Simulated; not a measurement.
# The substitutional impurity Te_O in ZnO (P6_3mc) at charge 0

Wanted: the geometry of Te_O at charge 0 in ZnO (P6_3mc), and the states that it brings. We take a cell of 72 host atoms with 1 O taken out and 1 Te put in.

Calculated with an electronic-structure code; plane-wave PAW DFT, r2SCAN; relaxation and single points of a defect supercell.

### Step 1. The starting structure

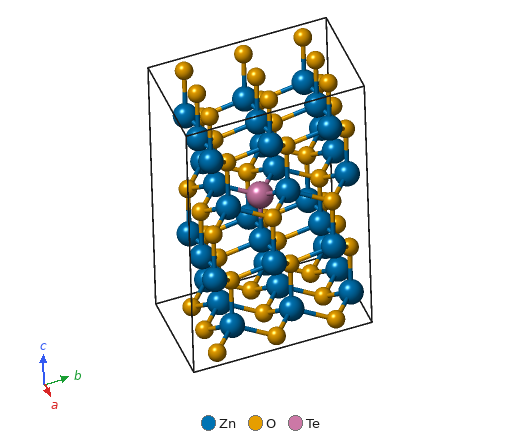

The cell as given, slightly off an axis (zinc blue, oxygen orange, tellurium pink). Some periodic images of atoms are drawn too.

The cell holds 72 atoms: 36 Zn, 35 O and 1 Te. Its edges and angles: a = 9.705 Å, b = 9.705 Å, c = 10.424 Å, α = 90.0°, β = 90.0°, γ = 120.0°. It derives from ZnO (space group P6_3mc). Nearest the centre at fractional (0.556, 0.444, 0.440): Te35 at 0.00 Å, Zn30 at 1.97 Å, Zn62 at 1.97 Å, Zn38 at 1.97 Å, Zn33 at 1.98 Å, O32 at 3.21 Å, O28 at 3.21 Å, O64 at 3.21 Å.

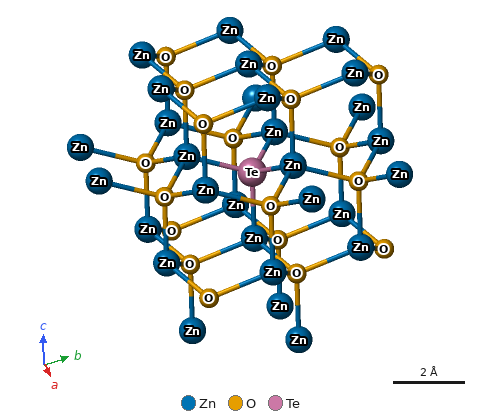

The atoms within 5 Å of the centre.

Screening for the image-charge correction: ε∞ = (5.30, 5.30, 5.34), ε0 = (10.07, 10.07, 10.93), from a response run on this crystal (DFPT, PBEsol) at that run's own cell.

The cell's shortest repeat is 9.7 Å.

### Step 2. Geometry, r2SCAN

Each atom starts 0.05 Å or so off its site in a random direction: a symmetric start keeps its symmetry, and would miss off-centre moves and Jahn–Teller distortions. Forces are taken at one point at (¼, ¼, ¼).

q0.relax/input.yaml reads:

```yaml
crystal:
  lattice:
    - [9.70468648, 0.0, 0.0]
    - [-4.85234324, 8.40450503, 0.0]
    - [0.0, 0.0, 10.424417]
  atoms:
    - { symbol: Zn, position: [0.22222222, 0.11111111, 0.25020876] }
    - { symbol: Zn, position: [0.11111111, 0.22222222, 0.00020876] }
    - { symbol: O, position: [0.22222222, 0.11111111, 0.43994624] }
    - { symbol: O, position: [0.11111111, 0.22222222, 0.18994624] }
    - { symbol: Zn, position: [0.22222222, 0.11111111, 0.75020876] }
    - { symbol: Zn, position: [0.11111111, 0.22222222, 0.50020876] }
    - { symbol: O, position: [0.22222222, 0.11111111, 0.93994624] }
    - { symbol: O, position: [0.11111111, 0.22222222, 0.68994624] }
    - { symbol: Zn, position: [0.22222222, 0.44444444, 0.25020876] }
    - { symbol: Zn, position: [0.11111111, 0.55555556, 0.00020876] }
    - { symbol: O, position: [0.22222222, 0.44444444, 0.43994624] }
    - { symbol: O, position: [0.11111111, 0.55555556, 0.18994624] }
    - { symbol: Zn, position: [0.22222222, 0.44444444, 0.75020876] }
    - { symbol: Zn, position: [0.11111111, 0.55555556, 0.50020876] }
    - { symbol: O, position: [0.22222222, 0.44444444, 0.93994624] }
    - { symbol: O, position: [0.11111111, 0.55555556, 0.68994624] }
    - { symbol: Zn, position: [0.22222222, 0.77777778, 0.25020876] }
    - { symbol: Zn, position: [0.11111111, 0.88888889, 0.00020876] }
    - { symbol: O, position: [0.22222222, 0.77777778, 0.43994624] }
    - { symbol: O, position: [0.11111111, 0.88888889, 0.18994624] }
    - { symbol: Zn, position: [0.22222222, 0.77777778, 0.75020876] }
    - { symbol: Zn, position: [0.11111111, 0.88888889, 0.50020876] }
    - { symbol: O, position: [0.22222222, 0.77777778, 0.93994624] }
    - { symbol: O, position: [0.11111111, 0.88888889, 0.68994624] }
    - { symbol: Zn, position: [0.55555556, 0.11111111, 0.25020876] }
    - { symbol: Zn, position: [0.44444444, 0.22222222, 0.00020876] }
    - { symbol: O, position: [0.55555556, 0.11111111, 0.43994624] }
    - { symbol: O, position: [0.44444444, 0.22222222, 0.18994624] }
    - { symbol: Zn, position: [0.55555556, 0.11111111, 0.75020876] }
    - { symbol: Zn, position: [0.44444444, 0.22222222, 0.50020876] }
    - { symbol: O, position: [0.55555556, 0.11111111, 0.93994624] }
    - { symbol: O, position: [0.44444444, 0.22222222, 0.68994624] }
    - { symbol: Zn, position: [0.55555556, 0.44444444, 0.25020876] }
    - { symbol: Zn, position: [0.44444444, 0.55555556, 0.00020876] }
    - { symbol: Te, position: [0.55555556, 0.44444444, 0.43994624] }
    - { symbol: O, position: [0.44444444, 0.55555556, 0.18994624] }
    - { symbol: Zn, position: [0.55555556, 0.44444444, 0.75020876] }
    - { symbol: Zn, position: [0.44444444, 0.55555556, 0.50020876] }
    - { symbol: O, position: [0.55555556, 0.44444444, 0.93994624] }
    - { symbol: O, position: [0.44444444, 0.55555556, 0.68994624] }
    - { symbol: Zn, position: [0.55555556, 0.77777778, 0.25020876] }
    - { symbol: Zn, position: [0.44444444, 0.88888889, 0.00020876] }
    - { symbol: O, position: [0.55555556, 0.77777778, 0.43994624] }
    - { symbol: O, position: [0.44444444, 0.88888889, 0.18994624] }
    - { symbol: Zn, position: [0.55555556, 0.77777778, 0.75020876] }
    - { symbol: Zn, position: [0.44444444, 0.88888889, 0.50020876] }
    - { symbol: O, position: [0.55555556, 0.77777778, 0.93994624] }
    - { symbol: O, position: [0.44444444, 0.88888889, 0.68994624] }
    - { symbol: Zn, position: [0.88888889, 0.11111111, 0.25020876] }
    - { symbol: Zn, position: [0.77777778, 0.22222222, 0.00020876] }
    - { symbol: O, position: [0.88888889, 0.11111111, 0.43994624] }
    - { symbol: O, position: [0.77777778, 0.22222222, 0.18994624] }
    - { symbol: Zn, position: [0.88888889, 0.11111111, 0.75020876] }
    - { symbol: Zn, position: [0.77777778, 0.22222222, 0.50020876] }
    - { symbol: O, position: [0.88888889, 0.11111111, 0.93994624] }
    - { symbol: O, position: [0.77777778, 0.22222222, 0.68994624] }
    - { symbol: Zn, position: [0.88888889, 0.44444444, 0.25020876] }
    - { symbol: Zn, position: [0.77777778, 0.55555556, 0.00020876] }
    - { symbol: O, position: [0.88888889, 0.44444444, 0.43994624] }
    - { symbol: O, position: [0.77777778, 0.55555556, 0.18994624] }
    - { symbol: Zn, position: [0.88888889, 0.44444444, 0.75020876] }
    - { symbol: Zn, position: [0.77777778, 0.55555556, 0.50020876] }
    - { symbol: O, position: [0.88888889, 0.44444444, 0.93994624] }
    - { symbol: O, position: [0.77777778, 0.55555556, 0.68994624] }
    - { symbol: Zn, position: [0.88888889, 0.77777778, 0.25020876] }
    - { symbol: Zn, position: [0.77777778, 0.88888889, 0.00020876] }
    - { symbol: O, position: [0.88888889, 0.77777778, 0.43994624] }
    - { symbol: O, position: [0.77777778, 0.88888889, 0.18994624] }
    - { symbol: Zn, position: [0.88888889, 0.77777778, 0.75020876] }
    - { symbol: Zn, position: [0.77777778, 0.88888889, 0.50020876] }
    - { symbol: O, position: [0.88888889, 0.77777778, 0.93994624] }
    - { symbol: O, position: [0.77777778, 0.88888889, 0.68994624] }
  host:
    repeats: [3, 3, 2]
    atoms:
      - { symbol: Zn, position: [0.66666667, 0.33333333, 0.50041752] }
      - { symbol: Zn, position: [0.33333333, 0.66666667, 0.00041752] }
      - { symbol: O, position: [0.66666667, 0.33333333, 0.87989248] }
      - { symbol: O, position: [0.33333333, 0.66666667, 0.37989248] }
basis:
  ecutwfc: 500
  xc_grid: 2
hamiltonian:
  xc: r2scan
  pseudopotentials: { kind: paw, paw: { folder: soft_1 } }
kpoints:
  mp_grid: { grid: [1, 1, 1], shift: [0.25, 0.25, 0.25] }
scf:
  occupations: { method: fixed }
  max_iter: 80
output:
  forces: true
  charged_corrections:
    epsilon: [5.3, 5.3, 5.34]
    static_epsilon: [10.07, 10.07, 10.93]
    defect_position: [0.555556, 0.444444, 0.439946]
relax:
  f_tol: 0.02
  max_steps: 80
  random_displacement: { amplitude: 0.05, seed: 3536 }
checkpoint:
  write: "../q0.relax.run"
  compress: false
  write_wavefunctions: true
  write_every: 100000
```

On the command line:

```
$ dft run input.yaml --threads 4 --pin off --max-ram 15073MiB --backend cpu --events-out ev --progress --plain --runs-dir out
```

Numbers of over 12 decimals in the logs are rounded to 6 here.

The program printed:

```text
[... repeated set-up lines and file paths are left out, and long positions are rounded to six places ...]
Engine: dft, aarch64-unknown-linux-gnu
Pseudopotentials: kind: paw
Pseudopotential: Zn, paw, valence charge 12, recommended cutoff 500 eV (meta_gga), soft_1/Zn.paw
Pseudopotential: O, paw, valence charge 6, recommended cutoff 500 eV (meta_gga), soft_1/O.paw
Pseudopotential: Te, paw, valence charge 16, recommended cutoff 500 eV (meta_gga), soft_1/Te.paw
Functional definition: r2SCAN
  parameter k0 = 0.174
  parameter k1 = 0.065
  parameter a1 = 4.9479
  exchange = r2scan_x(k0 = k0, k1 = k1, a1 = a1)
  correlation = r2scan_c
Crystal: 72 atoms, lattice volume = 850.248 Å³
Basis set: ecut = 500 eV, 21561 PW (Γ), exchange–correlation on 144×144×160 points (8 copies of the dense FFT grid, shifted against one another)
Bands: 401, of which v1, the nominal top of the filled ones, is band 329 counted from 1 (328 counted from 0)
Symmetry: 1 space group operations
k-points: 1
Non-local potential: Zn, projectors of the file, l = 0: 2, l = 1: 2, l = 2: 3, l = 3: 1
Non-local potential: O, projectors of the file, l = 0: 2, l = 1: 2, l = 2: 1
Non-local potential: Te, projectors of the file, l = 0: 2, l = 1: 2, l = 2: 2, l = 3: 1
PAW form: soft (Blöchl's): semilocal exchange-correlation on the pseudo side does not see the compensation charge
PAW frozen core: Zn, regenerated for the run's functional (the file was generated under x = pbe(κ = 0.804, μ = 0.219515), c = pbe(β = 0.066725))
PAW frozen core: O, regenerated for the run's functional (the file was generated under x = pbe(κ = 0.804, μ = 0.219515), c = pbe(β = 0.066725))
PAW frozen core: Te, regenerated for the run's functional (the file was generated under x = pbe(κ = 0.804, μ = 0.219515), c = pbe(β = 0.066725))
PAW one-centre angular grid: Zn, 590 points (default); XC on 160 Gauss nodes
PAW one-centre angular grid: O, 302 points (default); XC on 160 Gauss nodes
PAW one-centre angular grid: Te, 590 points (default); XC on 160 Gauss nodes
Initial density: superposition of atomic densities (chi_scale 0.1, normalization cell, long waves kept (reshape's long-wave potential 0.58 eV rms))
Initial wavefunctions: pseudopotential atomic-orbital guess
Functional: x = r2scan, c = r2scan; τ floored in thin density (d = 2e-4 eV/Å³)
SCF iter   1: F=—  HF=-146651.860808 eV  |F-HF|=—  |Δ(HF+E_count)|=         —  Δρ=1.21e-1  dr2=7.47e1  dr2_τ=1.56e0  ethr=3.10e-3  ⟨swp⟩=6.0  Hψ=1683  notcnv=0  defer=69
preconditioner: auto → Resta (q_TF=auto, 2.614 Å⁻¹)  ε∞=5.8  [insulator: Δε(μ)=3.095 eV  Ē_g=14.847 eV  n_scr=242 (ndim 8)  ℏωp=32.4 eV  f_vac=0.000  ε∞_Penn≈5.8]
SCF iter   2: F=—  HF=-146634.579104 eV  |F-HF|=—  |Δ(HF+E_count)|=    1.73e1  Δρ=3.08e-2  dr2=1.09e1  dr2_τ=3.11e-1  ethr=3.10e-3  ⟨swp⟩=4.0  Hψ=738  notcnv=0  defer=69
SCF iter   3: F=—  HF=-146633.021213 eV  |F-HF|=—  |Δ(HF+E_count)|=    1.56e0  Δρ=2.17e-2  dr2=4.59e0  dr2_τ=7.08e-2  ethr=1.66e-3  ⟨swp⟩=3.0  Hψ=732  notcnv=0  defer=69
SCF iter   4: F=—  HF=-146632.492243 eV  |F-HF|=—  |Δ(HF+E_count)|=   5.29e-1  Δρ=9.04e-3  dr2=4.49e-1  dr2_τ=1.11e-2  ethr=6.98e-4  ⟨swp⟩=4.0  Hψ=631  notcnv=0  defer=69
SCF iter   5: F=—  HF=-146632.648857 eV  |F-HF|=—  |Δ(HF+E_count)|=   1.57e-1  Δρ=4.88e-3  dr2=1.62e-1  dr2_τ=1.18e-2  ethr=6.82e-5  ⟨swp⟩=3.0  Hψ=732  notcnv=0  defer=70
SCF iter   6: F=—  HF=-146632.591829 eV  |F-HF|=—  |Δ(HF+E_count)|=   5.70e-2  Δρ=1.68e-3  dr2=1.26e-2  dr2_τ=1.36e-4  ethr=2.46e-5  ⟨swp⟩=3.0  Hψ=665  notcnv=0  defer=70
SCF iter   7: F=—  HF=-146632.597497 eV  |F-HF|=—  |Δ(HF+E_count)|=   5.67e-3  Δρ=7.08e-4  dr2=2.79e-3  dr2_τ=1.98e-4  ethr=1.91e-6  ⟨swp⟩=2.0  Hψ=770  notcnv=0  defer=70
SCF iter   8: F=—  HF=-146632.597797 eV  |F-HF|=—  |Δ(HF+E_count)|=   3.00e-4  Δρ=3.25e-4  dr2=6.04e-4  dr2_τ=1.05e-5  ethr=4.24e-7  ⟨swp⟩=3.0  Hψ=627  notcnv=0  defer=70
SCF iter   9: F=—  HF=-146632.597796 eV  |F-HF|=—  |Δ(HF+E_count)|=   5.69e-7  Δρ=6.90e-5  dr2=3.87e-5  dr2_τ=1.40e-6  ethr=9.18e-8  ⟨swp⟩=2.0  Hψ=662  notcnv=0  defer=70
SCF iter  10: F=—  HF=-146632.597813 eV  |F-HF|=—  |Δ(HF+E_count)|=   1.73e-5  Δρ=4.17e-5  dr2=1.09e-5  dr2_τ=1.10e-6  ethr=1.52e-9  ⟨swp⟩=6.0  Hψ=1684  notcnv=0
SCF iter  11: F=-146632.597810 eV  HF=-146632.597812 eV  |F-HF|=2.16e-6  |Δ(HF+E_count)|=   1.49e-6  Δρ=1.95e-5  dr2=2.19e-6  dr2_τ=1.58e-7  ethr=1.52e-9  ⟨swp⟩=5.0  Hψ=1378  notcnv=0
SCF 1 converged in 11 iterations: F = -146632.597810 eV  dr2 = 2.19e-6
  greatest PAW one-centre occupation: 0.998 electrons in one spin orbital (limit 2), on the Te atom at site 34 (counted from 0), in its partial waves of l = 2
relax step   1: F+E_penalty+E_count = -146632.59780965 eV  Δ(F+E_penalty+E_count) = +0.000e0 eV  max|allowed force component| = 1.280e1 eV/Å  Δτ_max = 0.0000 Å  (11 SCF iters, dr2 threshold 1.00e-5 eV, accepted)
[... the SCF cycles and remarks between the steps are left out from here to the last step ...]
relax step   2: F+E_penalty+E_count = -146638.82158470 eV  Δ(F+E_penalty+E_count) = -6.224e0 eV  max|allowed force component| = 4.278e0 eV/Å  Δτ_max = 0.1949 Å  (7 SCF iters, dr2 threshold 1.00e-4 eV, accepted)
relax step   3: F+E_penalty+E_count = -146641.31363358 eV  Δ(F+E_penalty+E_count) = -2.492e0 eV  max|allowed force component| = 1.754e0 eV/Å  Δτ_max = 0.1486 Å  (7 SCF iters, dr2 threshold 1.00e-4 eV, accepted)
relax step   4: F+E_penalty+E_count = -146642.04822405 eV  Δ(F+E_penalty+E_count) = -7.346e-1 eV  max|allowed force component| = 2.430e-1 eV/Å  Δτ_max = 0.2000 Å  (7 SCF iters, dr2 threshold 1.00e-4 eV, accepted)
relax step   5: F+E_penalty+E_count = -146642.07287257 eV  Δ(F+E_penalty+E_count) = -2.465e-2 eV  max|allowed force component| = 3.976e-2 eV/Å  Δτ_max = 0.0940 Å  (7 SCF iters, dr2 threshold 3.69e-6 eV, accepted)
relax step   6: F+E_penalty+E_count = -146642.07333867 eV  Δ(F+E_penalty+E_count) = -4.661e-4 eV  max|allowed force component| = 4.295e-2 eV/Å  Δτ_max = 0.0207 Å  (7 SCF iters, accepted)
SCF iter   1: F=—  HF=-146642.059129 eV  |F-HF|=—  |Δ(HF+E_count)|=         —  Δρ=1.69e-3  dr2=1.10e-2  dr2_τ=6.22e-2  ethr=1.55e-5  ⟨swp⟩=6.0  Hψ=915  notcnv=0  defer=70
SCF iter   2: F=—  HF=-146642.072389 eV  |F-HF|=—  |Δ(HF+E_count)|=   1.33e-2  Δρ=8.89e-4  dr2=2.54e-3  dr2_τ=7.64e-5  ethr=1.67e-6  ⟨swp⟩=3.0  Hψ=766  notcnv=0  defer=70
SCF iter   3: F=—  HF=-146642.072486 eV  |F-HF|=—  |Δ(HF+E_count)|=   9.72e-5  Δρ=1.76e-4  dr2=1.36e-4  dr2_τ=1.69e-5  ethr=3.87e-7  ⟨swp⟩=2.0  Hψ=665  notcnv=0  defer=70
SCF iter   4: F=—  HF=-146642.072511 eV  |F-HF|=—  |Δ(HF+E_count)|=   2.48e-5  Δρ=7.49e-5  dr2=2.74e-5  dr2_τ=2.12e-6  ethr=2.06e-8  ⟨swp⟩=2.0  Hψ=657  notcnv=0  defer=69
SCF iter   5: F=—  HF=-146642.073199 eV  |F-HF|=—  |Δ(HF+E_count)|=   6.88e-4  Δρ=2.40e-5  dr2=4.21e-6  dr2_τ=1.57e-7  ethr=4.17e-9  ⟨swp⟩=2.0  Hψ=657  notcnv=0  defer=69
SCF iter   6: F=—  HF=-146642.073201 eV  |F-HF|=—  |Δ(HF+E_count)|=   1.68e-6  Δρ=1.33e-5  dr2=1.23e-6  dr2_τ=1.07e-7  ethr=6.40e-10  ⟨swp⟩=2.0  Hψ=664  notcnv=0  defer=69
SCF iter   7: F=-146642.073201 eV  HF=-146642.073201 eV  |F-HF|=7.13e-9  |Δ(HF+E_count)|=   2.26e-7  Δρ=3.25e-6  dr2=7.29e-8  dr2_τ=3.63e-9  ethr=1.52e-11  ⟨swp⟩=3.0  Hψ=1690  notcnv=0
SCF 7 converged in 7 iterations: F = -146642.073201 eV  dr2 = 7.29e-8
relax step   7: F+E_penalty+E_count = -146642.07320060 eV  Δ(F+E_penalty+E_count) = +1.381e-4 eV  max|allowed force component| = 1.589e-2 eV/Å  Δτ_max = 0.0179 Å  (7 SCF iters, accepted)
NSCF: frozen V_eff on 1 k-points
the band table was solved once a step of the walk had ended and its energy, with any forces and stress, was formed, with the checks that follow a solve (1567 applications of the Hamiltonian). They found nothing against the state; [...]
iter 1 solved again at ethr=1.11e-11 eV; its pass at ethr=3.10e-3 eV (dr2=7.30e-8 eV) is discarded
SCF iter   1: F=—  HF=-146642.073201 eV  |F-HF|=—  |Δ(HF+E_count)|=         —  Δρ=3.25e-6  dr2=7.30e-8  dr2_τ=3.63e-9  ethr=1.11e-11  ⟨swp⟩=1.0  Hψ=1116  notcnv=0
SCF iter   2: F=-146642.073201 eV  HF=-146642.073201 eV  |F-HF|=1.78e-9  |Δ(HF+E_count)|=   9.46e-9  Δρ=1.71e-6  dr2=2.93e-8  dr2_τ=6.31e-10  ethr=1.11e-11  ⟨swp⟩=3.0  Hψ=1063  notcnv=0
SCF 8 converged in 2 iterations: F = -146642.073201 eV  dr2 = 2.93e-8
NSCF: frozen V_eff on 1 k-points
the band table was solved once a step of the walk had ended and its energy, with any forces and stress, was formed, with the checks that follow a solve (1144 applications of the Hamiltonian). They found nothing against the state; [...]
SCF converged after 2 iterations
Free energy (F): -146642.073201 eV
Harris-Foulkes:  -146642.073201 eV  (|F-HF|=1.78e-9)
Internal energy: -146642.073201 eV  (E = F + TS)
E sigma→0 (E₀):  -146642.073201 eV
Fermi energy:    7.725866 eV
--- Per-component energies (eV) ---
  E_band       = 824.569104
  E_kinetic    = 11369.431992
  E_local      = -80525.948030  (includes V_loc(G=0)·N_el)
  E_nonlocal   = 31825.988697
  E_hartree    = 30584.840334
  E_xc         = -5096.805015
  E_vxc        = -5505.244148  (∫ρ·V_xc dr)
  E_paw        = -79538.737490  (= ΣΔE_a)
  E_vpaw       = -17832.519996  (= ΣTr[D̂ρ^β])
  E_aug_tail   = 0.011248  (compensation charges beyond the density's cutoff)
  E_vtau       = 323.172910  (kinetic-family band-sum trace: ∫τ·v_τ [+ j·A + Jᵃ·Aᵃ] dr)
  E_ewald      = -55253.447665
  E_core_change = -7.407273  (= ΣΔE_core)
  E_smearing   = -0.000000  (= −TS)
  E_closure    = 0.000000  (closes the sum)
  Σ components = -146642.073201   (vs F -146642.073201, Δ=0.00e0)
--- Forces (eV/Å), atoms counted from 1 ---
  atom   1  Zn    -0.00748007     0.00755735    -0.00146655
  atom   2  Zn     0.00896373    -0.00548607    -0.00420976
  [... 25 atoms left out ...]
  atom  28  O      0.00226381     0.00493645     0.00670195
  [... 1 atom left out ...]
  atom  30  Zn     0.00712745    -0.00074423    -0.00255834
  [... 1 atom left out ...]
  atom  32  O     -0.00191520     0.00220559    -0.00676241
  atom  33  Zn    -0.00546323     0.00495920    -0.00737732
  [... 1 atom left out ...]
  atom  35  Te     0.01386497    -0.01144461     0.00418068
  [... 2 atoms left out ...]
  atom  38  Zn    -0.00243099     0.00054398     0.00297499
  [... 1 atom left out ...]
  atom  40  O     -0.00587278     0.00211194     0.00322398
  [... 19 atoms left out ...]
  atom  60  O     -0.00185464    -0.00309086     0.00337994
  [... 1 atom left out ...]
  atom  62  Zn     0.00470387    -0.00794284    -0.00050910
  [... 1 atom left out ...]
  atom  64  O     -0.00316986     0.00388485    -0.00490469
  [... 8 atoms left out ...]
  max |Σ_I F_I| component: 3.01e-3 eV/Å
--- Band table (eV) ---
  k-point 0: bands = ["-28.0221", "-28.0213", "-28.0138", "-27.9911", [... 393 left out ...] "17.8640", "17.9589", "18.0884", "18.1267"]
--- Relaxed structure (7 steps of the walk, 7 accepted, 0 SCFs on fresh bases) ---
  F+E_penalty+E_count = -146642.07320060 eV   max|allowed force component| = 1.589e-2 eV/Å
  atoms:
    - { symbol: Zn, position: [0.227384, 0.112825, 0.250090] }
    - { symbol: Zn, position: [0.108709, 0.221976, 0.005091] }
    [... 25 atoms left out ...]
    - { symbol: O, position: [0.439381, 0.210614, 0.171404] }
    [... 1 atom left out ...]
    - { symbol: Zn, position: [0.422548, 0.178598, 0.519889] }
    [... 1 atom left out ...]
    - { symbol: O, position: [0.440645, 0.213194, 0.705598] }
    - { symbol: Zn, position: [0.556411, 0.443887, 0.187223] }
    [... 1 atom left out ...]
    - { symbol: Te, position: [0.554886, 0.445640, 0.426629] }
    [... 2 atoms left out ...]
    - { symbol: Zn, position: [0.421093, 0.579058, 0.519525] }
    [... 1 atom left out ...]
    - { symbol: O, position: [0.440425, 0.559663, 0.704970] }
    [... 19 atoms left out ...]
    - { symbol: O, position: [0.789687, 0.560872, 0.171319] }
    [... 1 atom left out ...]
    - { symbol: Zn, position: [0.822054, 0.578022, 0.519712] }
    [... 1 atom left out ...]
    - { symbol: O, position: [0.786847, 0.559350, 0.705402] }
    [... 8 atoms left out ...]
```

The job ended after 4.8 min (4 threads of Arm Neoverse V1, shared host; peak memory 2.9 GiB; 18 min of CPU time).

(Continued in part 2 of 2.)

[Logs are printed without paths, hosts, clocks, repeated set-up lines and the standing remarks that a program may print on its own settings, such as how far it seeks lower states.]

[Hosts, paths, dates, database ids (printed as entryN), source tags and the programs' standing remarks are cut or masked in the printed files.]

[A defect's name tells the site on which it was built; relaxed atoms can leave that site.]

[For some hosts the program warned that the k-mesh of the response run may be too coarse for force constants and the static dielectric constant; such warnings are not shown here.]
